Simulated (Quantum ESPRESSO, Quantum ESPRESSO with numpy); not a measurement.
# Carriers in SnO2 (Cassiterite), part 4 of 5

How do electrons and holes move in SnO2 (Cassiterite)? Find the band edges, their curvature and the transport coefficients against doping.

Quantum ESPRESSO 7.5; DFT LDA, scalar-relativistic, plane waves, PseudoDojo norm-conserving pseudopotentials.

So far, gap on the ground-state mesh (eV): step 2 (a first look on a coarse mesh) 1.13.

## (5) Effective masses

Central differences along 13 directions give the curvature at each extremum. Two step lengths are used, which the caption names.

bands.in reads:

```
 &control
  verbosity = 'high'
    calculation='bands',
    prefix='x',
    outdir='./tmp',
    pseudo_dir='./pseudo',
 /
 &system
  nbnd = 38
    ibrav=0,
    nat=6,
    ntyp=2,
    ecutwfc=84.0,
    occupations='fixed',
 /
 &electrons
  diago_full_acc = .true.
  diago_thr_init = 1.0d-9
    conv_thr=1.0d-12,
    mixing_beta=0.7,
    electron_maxstep=100,
 /
ATOMIC_SPECIES
 Sn    118.7100  Sn.upf
 O      15.9990  O.upf
CELL_PARAMETERS angstrom
     4.738000000    0.000000000    0.000000000
     0.000000000    4.738000000    0.000000000
     0.000000000    0.000000000    3.186500000
ATOMIC_POSITIONS crystal
 Sn     0.000000000   0.000000000   0.000000000
 Sn     0.500000000   0.500000000   0.500000000
 O      0.307100000   0.307100000   0.000000000
 O      0.192900000   0.807100000   0.500000000
 O      0.692900000   0.692900000   0.000000000
 O      0.807100000   0.192900000   0.500000000
K_POINTS crystal
 106
   0.000000000  0.000000000  0.000000000 1
   0.006032609  0.000000000  0.000000000 1
   0.000000000  0.006032609  0.000000000 1
   0.000000000  0.000000000  0.004057178 1
   0.004265699  0.004265699  0.000000000 1
   0.004265699 -0.004265699  0.000000000 1
   0.004265699  0.000000000  0.002868858 1
   0.004265699  0.000000000 -0.002868858 1
      [... 98 more points cut here ...]
```

Run with:

```
> OMP_NUM_THREADS=1 mpirun -n 4 pw.x -nk 4 -in bands.in > bands.out
```

Output:

```text
[banner, memory and clock lines left out]
Program PWSCF v.7.5

     Atomic positions and unit cell read from directory:
     ./tmp/x.save/

     Message from routine setup:
     using ibrav=0 with symmetry is DISCOURAGED, use correct ibrav instead

     G-vector sticks info

     bravais-lattice index     =            0
     lattice parameter (alat)  =       8.9535  a.u.
     unit-cell volume          =     482.7259 (a.u.)^3
     number of atoms/cell      =            6
     number of atomic types    =            2
     number of electrons       =        52.00
     number of Kohn-Sham states=           38
     kinetic-energy cutoff     =      84.0000  Ry
     charge density cutoff     =     336.0000  Ry
     Exchange-correlation= SLA  PW   NOGX NOGC
                           (   1   4   0   0   0   0   0)

     celldm(1)=   8.953522  celldm(2)=   0.000000  celldm(3)=   0.000000
     celldm(4)=   0.000000  celldm(5)=   0.000000  celldm(6)=   0.000000

     crystal axes: (cart. coord. in units of alat)
               a(1) = (   1.000000   0.000000   0.000000 )
               a(2) = (   0.000000   1.000000   0.000000 )
               a(3) = (   0.000000   0.000000   0.672541 )

     reciprocal axes: (cart. coord. in units 2 pi/alat)
               b(1) = (  1.000000  0.000000  0.000000 )
               b(2) = (  0.000000  1.000000  0.000000 )
               b(3) = (  0.000000  0.000000  1.486898 )

     PseudoPot. # 1 for Sn read from file:
     ./pseudo/Sn.upf
     Pseudo is Norm-conserving + core correction, Zval = 14.0
     Using radial grid of 1608 points,  6 beta functions with:
                l(1) =   0
                l(2) =   0
                l(3) =   1
                l(4) =   1
                l(5) =   2
                l(6) =   2

     PseudoPot. # 2 for O  read from file:
     ./pseudo/O.upf
     Pseudo is Norm-conserving + core correction, Zval =  6.0
     Using radial grid of  926 points,  5 beta functions with:
                l(1) =   0
                l(2) =   0
                l(3) =   1
                l(4) =   1
                l(5) =   2

     atomic species   valence    mass     pseudopotential
     Sn               14.00   118.71000     Sn( 1.00)
     O                 6.00    15.99900     O ( 1.00)

     16 Sym. Ops., with inversion, found ( 8 have fractional translation)

   Cartesian axes

     site n.     atom                  positions (alat units)
         1        Sn     tau(   1) = (   0.0000000   0.0000000   0.0000000  )
         2        Sn     tau(   2) = (   0.5000000   0.5000000   0.3362706  )
         3        O      tau(   3) = (   0.3071000   0.3071000   0.0000000  )
         4        O      tau(   4) = (   0.1929000   0.8071000   0.3362706  )
         5        O      tau(   5) = (   0.6929000   0.6929000   0.0000000  )
         6        O      tau(   6) = (   0.8071000   0.1929000   0.3362706  )

   Crystallographic axes

     site n.     atom                  positions (cryst. coord.)
         1        Sn     tau(   1) = (  0.0000000  0.0000000  0.0000000  )
         2        Sn     tau(   2) = (  0.5000000  0.5000000  0.5000000  )
         3        O      tau(   3) = (  0.3071000  0.3071000  0.0000000  )
         4        O      tau(   4) = (  0.1929000  0.8071000  0.5000000  )
         5        O      tau(   5) = (  0.6929000  0.6929000  0.0000000  )
         6        O      tau(   6) = (  0.8071000  0.1929000  0.5000000  )

     number of k points=   106
                       cart. coord. in units 2pi/alat
        k(    1) = (   0.0000000   0.0000000   0.0000000), wk =   0.0188679
        k(    2) = (   0.0060326   0.0000000   0.0000000), wk =   0.0188679
        k(    3) = (   0.0000000   0.0060326   0.0000000), wk =   0.0188679
        k(    4) = (   0.0000000   0.0000000   0.0060326), wk =   0.0188679
        k(    5) = (   0.0042657   0.0042657   0.0000000), wk =   0.0188679
        k(    6) = (   0.0042657  -0.0042657   0.0000000), wk =   0.0188679
        [...]

                       cryst. coord.
        k(    1) = (   0.0000000   0.0000000   0.0000000), wk =   0.0188679
        k(    2) = (   0.0060326   0.0000000   0.0000000), wk =   0.0188679
        k(    3) = (   0.0000000   0.0060326   0.0000000), wk =   0.0188679
        k(    4) = (   0.0000000   0.0000000   0.0040572), wk =   0.0188679
        k(    5) = (   0.0042657   0.0042657   0.0000000), wk =   0.0188679
        k(    6) = (   0.0042657  -0.0042657   0.0000000), wk =   0.0188679
        [...]

     Dense  grid:    50163 G-vectors     FFT dimensions: (  54,  54,  36)

     Dynamical RAM for                 wfc:       3.64 MB

     Dynamical RAM for     wfc (w. buffer):       3.64 MB

     Dynamical RAM for           str. fact:       1.53 MB

     Dynamical RAM for           local pot:       0.00 MB

     Dynamical RAM for          nlocal pot:       8.43 MB

     Dynamical RAM for                qrad:       2.94 MB

     Dynamical RAM for          rho,v,vnew:       4.70 MB

     Dynamical RAM for           G-vectors:       3.25 MB

     Dynamical RAM for          h,s,v(r/c):       0.26 MB

     Dynamical RAM for          <psi|beta>:       0.05 MB

     Dynamical RAM for                 psi:       7.28 MB

     Dynamical RAM for                hpsi:       7.28 MB

     Dynamical RAM for      wfcinit/wfcrot:       7.31 MB

     The potential is recalculated from file :
     ./tmp/x.save/charge-density

     Starting wfcs are   34 randomized atomic wfcs +    4 random wfcs

     Band Structure Calculation
     Davidson diagonalization with overlap

     Computing kpt #:     1  of    27 on this pool

     Computing kpt #:     2  of    27 on this pool

     Computing kpt #:     3  of    27 on this pool

     Computing kpt #:     4  of    27 on this pool

     Computing kpt #:     5  of    27 on this pool

     Computing kpt #:     6  of    27 on this pool

     Computing kpt #:     7  of    27 on this pool

     Computing kpt #:     8  of    27 on this pool

     Computing kpt #:     9  of    27 on this pool

     Computing kpt #:    10  of    27 on this pool

     Computing kpt #:    11  of    27 on this pool

     Computing kpt #:    12  of    27 on this pool

     Computing kpt #:    13  of    27 on this pool

     Computing kpt #:    14  of    27 on this pool

     Computing kpt #:    15  of    27 on this pool

     Computing kpt #:    16  of    27 on this pool

[...]
Computing kpt #:    20  of    27 on this pool

     Computing kpt #:    21  of    27 on this pool

     Computing kpt #:    22  of    27 on this pool

     Computing kpt #:    23  of    27 on this pool

     Computing kpt #:    24  of    27 on this pool

     Computing kpt #:    25  of    27 on this pool

     Computing kpt #:    26  of    27 on this pool

     Computing kpt #:    27  of    27 on this pool

     ethr =  1.00E-09,  avg # of iterations = 27.5

     End of band structure calculation

          k = 0.0000 0.0000 0.0000 (  6273 PWs)   bands (ev):

   -11.6153 -10.8973 -10.5864 -10.5770 -10.5770 -10.4576 -10.4216 -10.3303
   -10.3303 -10.3294  -9.3249  -7.3509  -7.3509  -5.5898   1.1725   5.2612
     5.2612   5.3597   6.2470   7.3234   7.4176   8.1379   8.1379   8.6508
     8.6508   9.4220  10.5480  15.2928  15.5598  15.5598  19.5385  19.7402
    21.2588  21.2588  21.7277  21.8054  24.3640  26.0541

          k = 0.0060 0.0000 0.0000 (  6273 PWs)   bands (ev):

   -11.6153 -10.8973 -10.5864 -10.5770 -10.5770 -10.4576 -10.4216 -10.3303
   -10.3303 -10.3294  -9.3248  -7.3512  -7.3506  -5.5898   1.1727   5.2604
     5.2614   5.3598   6.2473   7.3232   7.4179   8.1379   8.1380   8.6498
     8.6508   9.4218  10.5492  15.2924  15.5599  15.5602  19.5389  19.7406
    21.2585  21.2588  21.7277  21.8055  24.3634  26.0542

          k = 0.0000 0.0060 0.0000 (  6273 PWs)   bands (ev):

   -11.6153 -10.8973 -10.5864 -10.5770 -10.5770 -10.4576 -10.4216 -10.3303
   -10.3303 -10.3294  -9.3248  -7.3512  -7.3506  -5.5898   1.1727   5.2604
     5.2614   5.3598   6.2473   7.3232   7.4179   8.1379   8.1380   8.6498
     8.6508   9.4218  10.5492  15.2924  15.5599  15.5602  19.5389  19.7406
    21.2585  21.2588  21.7277  21.8055  24.3634  26.0542

          k = 0.0000 0.0000 0.0060 (  6265 PWs)   bands (ev):

   -11.6152 -10.8972 -10.5864 -10.5772 -10.5772 -10.4576 -10.4216 -10.3303
   -10.3303 -10.3294  -9.3248  -7.3506  -7.3506  -5.5899   1.1725   5.2613
     5.2613   5.3595   6.2471   7.3212   7.4182   8.1371   8.1371   8.6509
     8.6509   9.4218  10.5494  15.2932  15.5605  15.5605  19.5327  19.7460
    21.2588  21.2588  21.7277  21.8052  24.3637  26.0520

     [... levels at further points cut ...]
          k = 0.0131-0.0131-0.0131 (  6267 PWs)   bands (ev):

   -11.6144 -10.8973 -10.5863 -10.5778 -10.5777 -10.4582 -10.4215 -10.3305
   -10.3304 -10.3295  -9.3234  -7.3499  -7.3498  -5.5908   1.1745   5.2566
     5.2618   5.3604   6.2497   7.3111   7.4236   8.1341   8.1350   8.6423
     8.6512   9.4195  10.5655  15.2911  15.5659  15.5661  19.5175  19.7683
    21.2563  21.2573  21.7271  21.8047  24.3573  26.0459

     XML data file, pseudopotentials, collected wavefunctions
```

Wall time 61 s (4 MPI ranks of Intel Xeon at 2.70GHz, shared host); peak memory 0.09 GiB.

This step gave:

- gap: 1.126 eV
- least direct gap at the extrema: 1.126 eV

Principal masses from central differences at 0.008 and 0.03 1/Å; none where several bands meet, where no mass tensor could be fitted or where the gap at the point is too small for a parabola; 0.04 and 0.08 1/Å away from Γ, extrapolated to zero step, since the plane-wave count jumps with k. Band extrema:

| band | point | k1 | k2 | k3 | valleys in the zone | degeneracy | E - E_VBM (eV) | direct gap there (eV) | m1 (m_e) | m2 (m_e) | m3 (m_e) | DOS mass of one valley (m_e) | conductivity mass (m_e) | non-parabolicity (1/eV) |
| --- | --- | --- | --- | --- | --- | --- | --- | --- | --- | --- | --- | --- | --- | --- |
| conduction | Γ | 0 | 0 | 0 | 1 | 1 | 1.126 | 1.126 | 0.18 | 0.203 | 0.203 | 0.195 | 0.195 | - |
| valence | Γ | 0 | 0 | 0 | 1 | 1 | 0 | 1.126 | 1.26 | 1.26 | 1.75 | 1.41 | 1.39 | - |

Cartesian directions of the cell. Directional masses, by row:

| band | point | branch from the edge | offset from the edge (eV) | m along 100 (m_e) | m along 010 (m_e) | m along 001 (m_e) | m along 110 (m_e) | m along 101 (m_e) | m along 011 (m_e) | m along 111 (m_e) |
| --- | --- | --- | --- | --- | --- | --- | --- | --- | --- | --- |
| conduction | Γ | 1 | 0 | 0.203 | 0.203 | 0.18 | 0.203 | 0.191 | 0.191 | 0.195 |
| valence | Γ | 1 | 0 | 1.26 | 1.26 | 1.74 | 1.26 | 1.47 | 1.47 | 1.39 |

Band alignment, in eV, zero at the valence-band maximum:

|  | energy (eV) |
| --- | --- |
| conduction Γ | 1.13 |
| valence Γ | 0.00 |

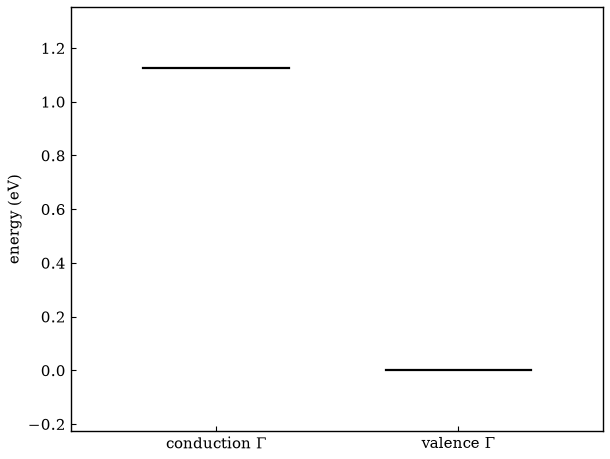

Band alignment.

The refined gap is 1.126 eV, within a few meV of the value on the ground-state mesh.

## (6) Transport from the interpolated bands

Boltzmann transport with one relaxation time: doping only moves the chemical potential, and τ drops out of the Seebeck and Hall coefficients.

This step: DFT LDA, scalar-relativistic, plane waves, PseudoDojo norm-conserving pseudopotentials (Quantum ESPRESSO with numpy post-processing).

Numbers from this step:

* hole density-of-states mass at 300 K: 1.48 m_e, all valleys
* electron density-of-states mass at 300 K: 0.192 m_e, all valleys; rough where light
* gap used: 1.126 eV

[end of part 4 of 5]

[Launcher and loader lines and one remark on files are left out of these logs.]

[Logs are printed without paths, hosts, clocks, repeated set-up lines and the standing remarks that a program may print on its own settings, such as how far it seeks lower states.]

[Hosts, paths, dates, database ids (printed as entryN), source tags and the programs' standing remarks are cut or masked in the printed files.]
